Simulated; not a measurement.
## Molecular dynamics, with input and output: CHFOSe

CHFOSe, computed with RKS BLYP/6-31G*.

The geometry comes from this level: PBE0-D4/def2-TZVP. Figures and captions count atoms from 1; the log counts them from 0 in places.

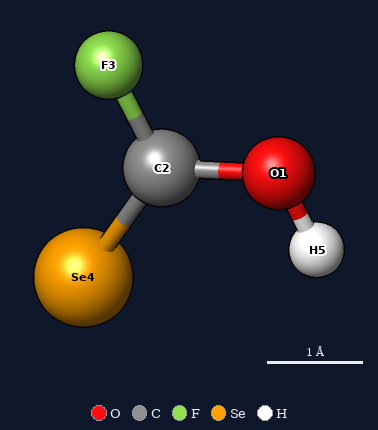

*The starting structure (ball-and-stick view, seen at a tilt; atoms are numbered from 1 in the order of the input).*

Bond lengths as drawn: C–F 1.31 Å, C–O 1.31 Å, C–Se 1.77 Å and H–O 0.97 Å.

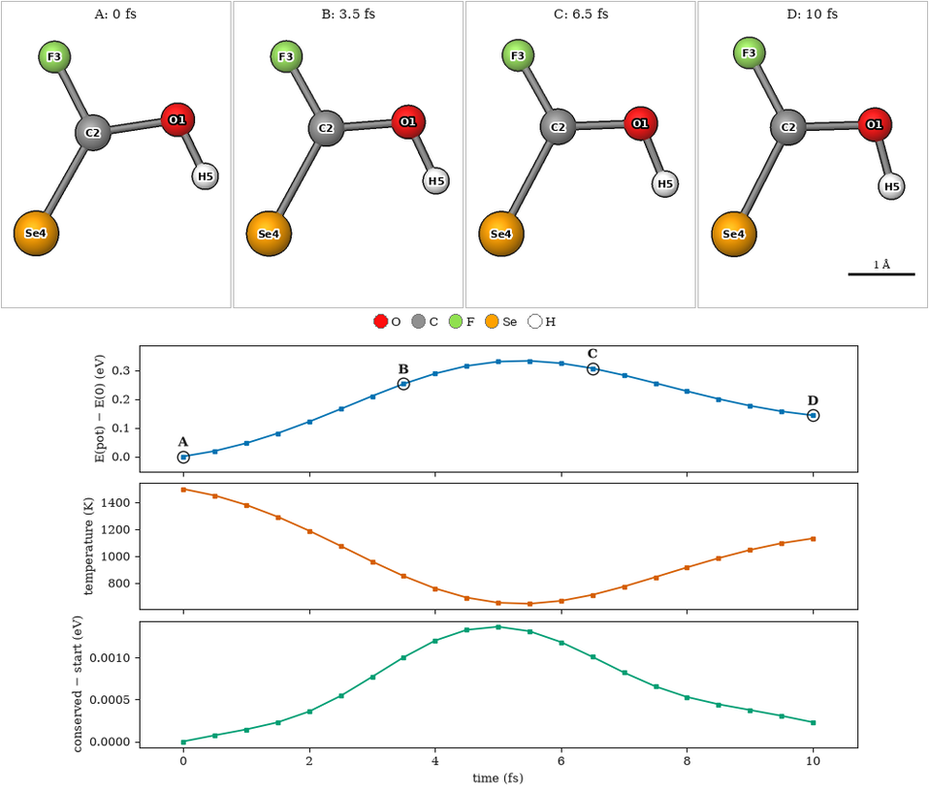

*Frames of the molecular dynamics (ball-and-stick, seen on its broad side) above the curves, on which the letters mark them.*

The trajectory kept here has 21 frames over 10 fs. The temperature starts at 1500 K, ranges from 645 to 1500 K and averages 861 K over the second half. The potential energy ends 0.143 eV above its first value. The conserved quantity stays within 0.0014 eV. After an unweighted best fit of the last frame on the first, the root-mean-square displacement is 0.11 Å.

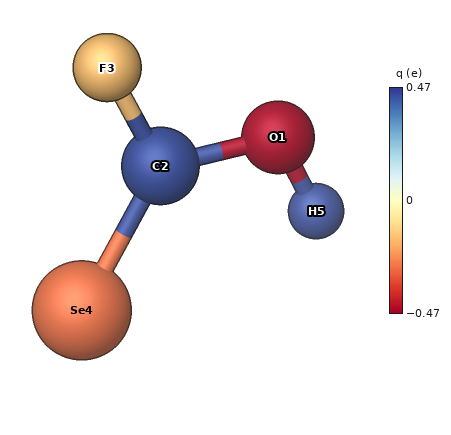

*Mulliken charges, as the colour of each atom (ball-and-stick view, seen at a tilt; atoms are numbered from 1 in the order of the input).*

By element: O −0.45, C +0.43, F −0.14, Se −0.27 and H +0.43 e.

The input and output of the run follow.

**Input**
```yaml
crystal:
  periodic: [false, false, false]
  atoms:
    - {symbol: O, position_ang: [0.308905, 0.980095, 0.145568]}
    - {symbol: C, position_ang: [0.168747, -0.321171, 0.078871]}
    - {symbol: F, position_ang: [1.209576, -0.875797, 0.640614]}
    - {symbol: Se, position_ang: [-1.168915, -1.231742, -0.632534]}
    - {symbol: H, position_ang: [-0.468412, 1.374915, -0.274018]}
basis:
  gaussian: {orbitals: "6-31G*"}
hamiltonian: {xc: {name: BLYP}}
md: {timestep: 0.5 fs, n_steps: 20, ensemble: nve, temperature: 1500, initial_velocities: maxwell_boltzmann, seed: 878}
```

Launched with:
```bash
dft run in.yaml --threads 2 --pin off --events-out ev --progress --plain --max-ram 4352MiB
```

**Log**
```
Functional definition: BLYP
  name "BLYP"
  cite "Becke, Phys. Rev. A 38, 3098 (1988) doi:10.1103/PhysRevA.38.3098"
  cite "Lee, Yang & Parr, Phys. Rev. B 37, 785 (1988) doi:10.1103/PhysRevB.37.785"
  parameter beta = 0.0042
  parameter a = 0.04918
  parameter b = 0.132
  parameter c = 0.2533
  parameter d = 0.349
  exchange = b88_x(beta = beta)
  correlation = lyp_c(a = a, b = b, c = c, d = d)
838 factors; their error is unknown
mean field evaluation 1: about -71155.3229 eV, gradient 4.3e1 eV
mean field evaluation 2: about -71142.9412 eV, gradient 9.1e1 eV
mean field evaluation 4: about -71158.1314 eV, gradient 1.1e1 eV
mean field evaluation 8: about -71158.4170 eV, gradient 7.3e-2 eV
mean field evaluation 16: about -71158.3501 eV, gradient 6.4e-5 eV
mean field -71158.35006027 eV, -2615.0211318530 hartree, gradient 6.5e-5 eV, S^2 0.000000; 0 other end points of the search recorded, 0 dependent functions left out
the calculation of the forces begins
reference -71158.35028690 eV, -2615.0211401813 hartree; 29, 29 occupied and 53, 53 virtual orbitals, 838 factors
md step     0: t =     0.00 fs  T =  1500.0 K  F+E_penalty+E_count = -71158.35006027 eV  E_kin = 0.581670 eV  conserved = -71157.76839028 eV  (27 SCF iters)
these checks for a lower state are left out or cut short: starts, cluster_reference, orbital_swaps, neighbouring_geometries, increment
838 factors; their error is unknown
mean field -71158.33124313 eV, -2615.0204403359 hartree, gradient 2.0e-5 eV, S^2 0.000000; 0 other end points of the search recorded, 0 dependent functions left out
[... from here on the field's lines of each further geometry are left out, up to the last ...]
md step     1: t =     0.50 fs  T =  1451.7 K  F+E_penalty+E_count = -71158.33124313 eV  E_kin = 0.562926 eV  conserved = -71157.76831672 eV  (30 SCF iters)
md step     2: t =     1.00 fs  T =  1381.6 K  F+E_penalty+E_count = -71158.30400524 eV  E_kin = 0.535759 eV  conserved = -71157.76824663 eV  (30 SCF iters)
md step     3: t =     1.50 fs  T =  1292.9 K  F+E_penalty+E_count = -71158.26950354 eV  E_kin = 0.501342 eV  conserved = -71157.76816171 eV  (29 SCF iters)
md step     4: t =     2.00 fs  T =  1189.1 K  F+E_penalty+E_count = -71158.22914070 eV  E_kin = 0.461108 eV  conserved = -71157.76803255 eV  (29 SCF iters)
md step     5: t =     2.50 fs  T =  1075.7 K  F+E_penalty+E_count = -71158.18498748 eV  E_kin = 0.417140 eV  conserved = -71157.76784717 eV  (30 SCF iters)
md step     6: t =     3.00 fs  T =   960.2 K  F+E_penalty+E_count = -71158.13996611 eV  E_kin = 0.372346 eV  conserved = -71157.76762029 eV  (30 SCF iters)
md step     7: t =     3.50 fs  T =   851.6 K  F+E_penalty+E_count = -71158.09763847 eV  E_kin = 0.330252 eV  conserved = -71157.76738670 eV  (30 SCF iters)
md step     8: t =     4.00 fs  T =   759.4 K  F+E_penalty+E_count = -71158.06167297 eV  E_kin = 0.294485 eV  conserved = -71157.76718825 eV  (31 SCF iters)
md step     9: t =     4.50 fs  T =   691.5 K  F+E_penalty+E_count = -71158.03519446 eV  E_kin = 0.268134 eV  conserved = -71157.76706015 eV  (30 SCF iters)
md step    10: t =     5.00 fs  T =   653.0 K  F+E_penalty+E_count = -71158.02022933 eV  E_kin = 0.253207 eV  conserved = -71157.76702234 eV  (30 SCF iters)
md step    11: t =     5.50 fs  T =   645.5 K  F+E_penalty+E_count = -71158.01738409 eV  E_kin = 0.250308 eV  conserved = -71157.76707623 eV  (30 SCF iters)
md step    12: t =     6.00 fs  T =   666.9 K  F+E_penalty+E_count = -71158.02581247 eV  E_kin = 0.258607 eV  conserved = -71157.76720579 eV  (31 SCF iters)
md step    13: t =     6.50 fs  T =   711.9 K  F+E_penalty+E_count = -71158.04345894 eV  E_kin = 0.276077 eV  conserved = -71157.76738191 eV  (31 SCF iters)
md step    14: t =     7.00 fs  T =   773.5 K  F+E_penalty+E_count = -71158.06751366 eV  E_kin = 0.299945 eV  conserved = -71157.76756875 eV  (31 SCF iters)
md step    15: t =     7.50 fs  T =   843.9 K  F+E_penalty+E_count = -71158.09496809 eV  E_kin = 0.327234 eV  conserved = -71157.76773414 eV  (31 SCF iters)
md step    16: t =     8.00 fs  T =   916.1 K  F+E_penalty+E_count = -71158.12311478 eV  E_kin = 0.355255 eV  conserved = -71157.76785980 eV  (31 SCF iters)
md step    17: t =     8.50 fs  T =   984.8 K  F+E_penalty+E_count = -71158.14983268 eV  E_kin = 0.381885 eV  conserved = -71157.76794738 eV  (48 SCF iters)
md step    18: t =     9.00 fs  T =  1045.8 K  F+E_penalty+E_count = -71158.17356943 eV  E_kin = 0.405554 eV  conserved = -71157.76801542 eV  (30 SCF iters)
md step    19: t =     9.50 fs  T =  1096.0 K  F+E_penalty+E_count = -71158.19307765 eV  E_kin = 0.424993 eV  conserved = -71157.76808434 eV  (30 SCF iters)
the calculation of the forces begins
reference -71158.20734472 eV, -2615.0158871532 hartree; 29, 29 occupied and 53, 53 virtual orbitals, 838 factors
838 factors; their error is unknown
mean field evaluation 192: about -71158.2081 eV, gradient 4.8e0 eV
mean field -71158.20711749 eV, -2615.0158788026 hartree, gradient 1.9e-5 eV, S^2 0.000000; 1 other end points of the search recorded, 0 dependent functions left out
the calculation of the forces begins
reference -71158.20734472 eV, -2615.0158871532 hartree; 29, 29 occupied and 53, 53 virtual orbitals, 838 factors
md step    20: t =    10.00 fs  T =  1132.0 K  F+E_penalty+E_count = -71158.20711749 eV  E_kin = 0.438956 eV  conserved = -71157.76816120 eV  (49 SCF iters)
Total energy: -71158.20734472 eV, -2615.0158871532 hartree
Atom 0 at     0.234298     0.982646     0.121082 Å, force     1.511290     0.540524     0.604622 eV/Å
Atom 1 at     0.275230    -0.337682     0.037102 Å, force    -2.358038    -0.650062     0.001204 eV/Å
Atom 2 at     1.258108    -0.902856     0.692937 Å, force     0.876697     0.269640    -0.040379 eV/Å
Atom 3 at    -1.179302    -1.221022    -0.634471 Å, force     0.336180    -0.471723    -0.209454 eV/Å
Atom 4 at    -0.653986     1.201335    -0.222092 Å, force    -0.366129     0.311621    -0.355994 eV/Å
Dipole moment:     0.047994     0.387561     0.058811 e Å
```

**Trajectory as extended XYZ (Å, eV, eV/Å), 21 frames, from step=0 to step=20**
```
5
Properties=species:S:1:pos:R:3:forces:R:3 step=0 time_fs=0.0 energy=-71158.35006 temperature=1500.0
O     0.3089    0.9801    0.1456    0.7899   1.1998   0.4157
C     0.1687   -0.3212    0.0789   -0.3354  -0.2855  -0.1781
F     1.2096   -0.8758    0.6406    1.1649  -0.6508   0.6291
Se   -1.1689   -1.2317   -0.6325   -0.9528  -0.6567  -0.5067
H    -0.4684    1.3749   -0.2740   -0.6666   0.3932  -0.3599
5
Properties=species:S:1:pos:R:3:forces:R:3 step=1 time_fs=0.5 energy=-71158.33124 temperature=1451.7
O     0.3038    0.9752    0.1436    0.9778   1.6741   0.5023
C     0.1800   -0.3175    0.0792   -0.9410  -0.7749  -0.4303
F     1.2093   -0.8763    0.6420    1.4182  -0.6927   0.7353
Se   -1.1694   -1.2311   -0.6326   -0.7694  -0.5600  -0.4296
H    -0.4773    1.3697   -0.2683   -0.6857   0.3535  -0.3777
5
Properties=species:S:1:pos:R:3:forces:R:3 step=2 time_fs=1.0 energy=-71158.30400 temperature=1381.6
O     0.2988    0.9705    0.1416    1.0750   2.1969   0.5467
C     0.1910   -0.3140    0.0794   -1.5245  -1.2561  -0.6759
F     1.2092   -0.8769    0.6434    1.6673  -0.7342   0.8419
Se   -1.1699   -1.2305   -0.6326   -0.5993  -0.4738  -0.3609
H    -0.4877    1.3654   -0.2635   -0.6185   0.2672  -0.3517
5
Properties=species:S:1:pos:R:3:forces:R:3 step=3 time_fs=1.5 energy=-71158.26950 temperature=1292.9
O     0.2940    0.9661    0.1398    1.0900   2.7462   0.5559
C     0.2017   -0.3107    0.0795   -2.0752  -1.7170  -0.9097
F     1.2093   -0.8775    0.6450    1.9061  -0.7735   0.9458
Se   -1.1705   -1.2299   -0.6327   -0.4437  -0.3988  -0.3010
H    -0.4997    1.3617   -0.2595   -0.4773   0.1430  -0.2910
5
Properties=species:S:1:pos:R:3:forces:R:3 step=4 time_fs=2.0 energy=-71158.22914 temperature=1189.1
O     0.2894    0.9622    0.1380    1.0430   3.2920   0.5419
C     0.2120   -0.3077    0.0794   -2.5828  -2.1443  -1.1263
F     1.2097   -0.8783    0.6466    2.1281  -0.8083   1.0433
Se   -1.1710   -1.2293   -0.6328   -0.3032  -0.3350  -0.2498
H    -0.5128    1.3583   -0.2562   -0.2850  -0.0044  -0.2092
5
Properties=species:S:1:pos:R:3:forces:R:3 step=5 time_fs=2.5 energy=-71158.18499 temperature=1075.7
O     0.2849    0.9588    0.1363    0.9591   3.8010   0.5175
C     0.2217   -0.3052    0.0790   -3.0384  -2.5247  -1.3203
F     1.2103   -0.8792    0.6484    2.3269  -0.8361   1.1309
Se   -1.1716   -1.2288   -0.6328   -0.1777  -0.2822  -0.2070
H    -0.5266    1.3549   -0.2535   -0.0699  -0.1580  -0.1211
5
Properties=species:S:1:pos:R:3:forces:R:3 step=6 time_fs=3.0 energy=-71158.13997 temperature=960.2
O     0.2806    0.9559    0.1347    0.8636   4.2410   0.4936
C     0.2309   -0.3033    0.0784   -3.4344  -2.8455  -1.4866
F     1.2113   -0.8802    0.6504    2.4964  -0.8541   1.2047
Se   -1.1721   -1.2282   -0.6329   -0.0667  -0.2399  -0.1720
H    -0.5405    1.3511   -0.2510    0.1411  -0.3014  -0.0396
5
Properties=species:S:1:pos:R:3:forces:R:3 step=7 time_fs=3.5 energy=-71158.09764 temperature=851.6
O     0.2764    0.9537    0.1332    0.7775   4.5848   0.4779
C     0.2394   -0.3018    0.0775   -3.7653  -3.0960  -1.6209
F     1.2125   -0.8812    0.6525    2.6311  -0.8597   1.2611
Se   -1.1727   -1.2277   -0.6330    0.0307  -0.2076  -0.1443
H    -0.5542    1.3467   -0.2486    0.3260  -0.4215   0.0261
5
Properties=species:S:1:pos:R:3:forces:R:3 step=8 time_fs=4.0 energy=-71158.06167 temperature=759.4
O     0.2723    0.9521    0.1317    0.7164   4.8126   0.4748
C     0.2471   -0.3010    0.0763   -4.0272  -3.2682  -1.7192
F     1.2141   -0.8824    0.6548    2.7264  -0.8504   1.2971
Se   -1.1732   -1.2271   -0.6331    0.1154  -0.1848  -0.1229
H    -0.5670    1.3412   -0.2461    0.4690  -0.5092   0.0702
5
Properties=species:S:1:pos:R:3:forces:R:3 step=9 time_fs=4.5 energy=-71158.03519 temperature=691.5
O     0.2683    0.9513    0.1303    0.6904   4.9125   0.4858
C     0.2540   -0.3009    0.0747   -4.2184  -3.3580  -1.7786
F     1.2160   -0.8838    0.6572    2.7790  -0.8245   1.3098
Se   -1.1738   -1.2266   -0.6332    0.1886  -0.1708  -0.1073
H    -0.5787    1.3345   -0.2435    0.5604  -0.5592   0.0902
5
Properties=species:S:1:pos:R:3:forces:R:3 step=10 time_fs=5.0 energy=-71158.02023 temperature=653.0
O     0.2644    0.9512    0.1290    0.7053   4.8807   0.5105
C     0.2601   -0.3014    0.0728   -4.3384  -3.3651  -1.7969
F     1.2183   -0.8852    0.6598    2.7868  -0.7810   1.2975
Se   -1.1744   -1.2260   -0.6333    0.2511  -0.1650  -0.0967
H    -0.5891    1.3264   -0.2407    0.5952  -0.5696   0.0857
5
Properties=species:S:1:pos:R:3:forces:R:3 step=11 time_fs=5.5 energy=-71158.01738 temperature=645.5
O     0.2607    0.9519    0.1278    0.7632   4.7213   0.5470
C     0.2653   -0.3026    0.0705   -4.3884  -3.2932  -1.7731
F     1.2209   -0.8867    0.6625    2.7493  -0.7197   1.2589
Se   -1.1749   -1.2255   -0.6334    0.3036  -0.1671  -0.0908
H    -0.5980    1.3170   -0.2376    0.5723  -0.5414   0.0580
5
Properties=species:S:1:pos:R:3:forces:R:3 step=12 time_fs=6.0 energy=-71158.02581 temperature=666.9
O     0.2570    0.9533    0.1266    0.8625   4.4452   0.5926
C     0.2696   -0.3045    0.0679   -4.3707  -3.1493  -1.7072
F     1.2239   -0.8883    0.6655    2.6671  -0.6415   1.1938
Se   -1.1754   -1.2250   -0.6335    0.3465  -0.1765  -0.0890
H    -0.6056    1.3063   -0.2345    0.4945  -0.4780   0.0098
5
Properties=species:S:1:pos:R:3:forces:R:3 step=13 time_fs=6.5 energy=-71158.04346 temperature=711.9
O     0.2535    0.9553    0.1255    0.9974   4.0691   0.6435
C     0.2730   -0.3070    0.0649   -4.2885  -2.9427  -1.6002
F     1.2272   -0.8899    0.6685    2.5426  -0.5482   1.1029
Se   -1.1760   -1.2245   -0.6336    0.3801  -0.1928  -0.0911
H    -0.6120    1.2945   -0.2313    0.3684  -0.3855  -0.0551
5
Properties=species:S:1:pos:R:3:forces:R:3 step=14 time_fs=7.0 energy=-71158.06751 temperature=773.5
O     0.2501    0.9580    0.1246    1.1571   3.6145   0.6946
C     0.2756   -0.3101    0.0616   -4.1459  -2.6846  -1.4543
F     1.2309   -0.8917    0.6717    2.3791  -0.4425   0.9878
Se   -1.1765   -1.2239   -0.6337    0.4043  -0.2155  -0.0970
H    -0.6175    1.2817   -0.2282    0.2055  -0.2719  -0.1310
5
Properties=species:S:1:pos:R:3:forces:R:3 step=15 time_fs=7.5 energy=-71158.09497 temperature=843.9
O     0.2469    0.9612    0.1237    1.3249   3.1058   0.7392
C     0.2773   -0.3137    0.0580   -3.9480  -2.3866  -1.2727
F     1.2348   -0.8935    0.6751    2.1812  -0.3274   0.8508
Se   -1.1770   -1.2234   -0.6338    0.4187  -0.2445  -0.1066
H    -0.6226    1.2683   -0.2254    0.0232  -0.1474  -0.2106
5
Properties=species:S:1:pos:R:3:forces:R:3 step=16 time_fs=8.0 energy=-71158.12311 temperature=916.1
O     0.2439    0.9649    0.1230    1.4788   2.5686   0.7693
C     0.2783   -0.3178    0.0541   -3.7007  -2.0598  -1.0596
F     1.2391   -0.8954    0.6785    1.9544  -0.2066   0.6950
Se   -1.1775   -1.2229   -0.6340    0.4231  -0.2792  -0.1200
H    -0.6275    1.2545   -0.2232   -0.1555  -0.0229  -0.2848
5
Properties=species:S:1:pos:R:3:forces:R:3 step=17 time_fs=8.5 energy=-71158.14983 temperature=984.8
O     0.2412    0.9689    0.1223    1.5939   2.0268   0.7767
C     0.2785   -0.3223    0.0501   -3.4107  -1.7147  -0.8200
F     1.2435   -0.8972    0.6820    1.7044  -0.0834   0.5241
Se   -1.1779   -1.2224   -0.6341    0.4172  -0.3196  -0.1370
H    -0.6329    1.2407   -0.2216   -0.3048   0.0909  -0.3438
5
Properties=species:S:1:pos:R:3:forces:R:3 step=18 time_fs=9.0 energy=-71158.17357 temperature=1045.8
O     0.2386    0.9733    0.1218    1.6467   1.5002   0.7538
C     0.2780   -0.3272    0.0458   -3.0851  -1.3601  -0.5594
F     1.2482   -0.8991    0.6856    1.4374   0.0388   0.3419
Se   -1.1784   -1.2220   -0.6342    0.4007  -0.3654  -0.1577
H    -0.6389    1.2270   -0.2209   -0.3997   0.1864  -0.3786
5
Properties=species:S:1:pos:R:3:forces:R:3 step=19 time_fs=9.5 energy=-71158.19308 temperature=1096.0
O     0.2363    0.9779    0.1214    1.6207   1.0025   0.6964
C     0.2769   -0.3323    0.0415   -2.7316  -1.0033  -0.2837
F     1.2531   -0.9010    0.6893    1.1596   0.1573   0.1524
Se   -1.1789   -1.2215   -0.6343    0.3736  -0.4162  -0.1819
H    -0.6460    1.2139   -0.2210   -0.4223   0.2597  -0.3832
5
Properties=species:S:1:pos:R:3:forces:R:3 step=20 time_fs=10.0 energy=-71158.20712 temperature=1132.0
O     0.2343    0.9826    0.1211    1.5113   0.5405   0.6046
C     0.2752   -0.3377    0.0371   -2.3580  -0.6501   0.0012
F     1.2581   -0.9029    0.6929    0.8767   0.2696  -0.0404
Se   -1.1793   -1.2210   -0.6345    0.3362  -0.4717  -0.2095
H    -0.6540    1.2013   -0.2221   -0.3661   0.3116  -0.3560
```

**Results in brief**

```tsv
quantity	value
outcome	finished
mean temperature over the second half	861 K
trajectory	20 steps, 10 fs
ensemble	nve
temperature in the input	1500 K
time step	0.5 fs
potential energy (last step)	−71158.2073 eV
SCF solution under orbital rotations (last step)	stable
largest force (length of the vector) (last step)	2.446 eV/Å
dipole moment (last step)	1.90 D
hardware	2 threads of Arm Neoverse V1, 23 GiB of memory available, shared host
wall time	25 s (CPU time 48 s)
peak memory	0.14 GiB
```

So short a trajectory is not equilibrated.
